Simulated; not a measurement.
# Relaxation around Al on the Ga site in AlGaN₂

Al on the Ga site in AlGaN₂, a crystal with space group P3m1: neutral, in a supercell of 72 atoms. The atoms were relaxed with PBEsol.

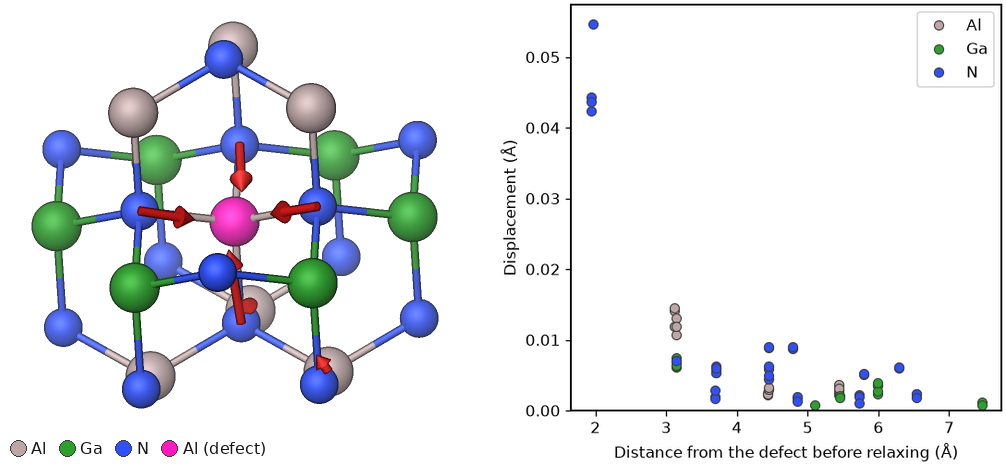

Left: the surroundings of the defect before relaxing, with arrows 27 times as long as the displacements. Right: how far each other atom moves.

The nearest neighbours of the Al atom are four N. Their distance from it shrinks from 1.94 to 1.89 Å on average. The largest displacement of another atom is 0.05 Å; beyond 4.7 Å, half the shortest distance between a defect and its periodic image, no atom moves by more than 0.01 Å.

Cost of the run (relaxation of atoms, PBEsol, Al19Ga17N36, 72 atoms, k-mesh 1×1×1, cutoff 420 eV): 54 s of wall time on 4 threads of Arm Neoverse V2, shared host.
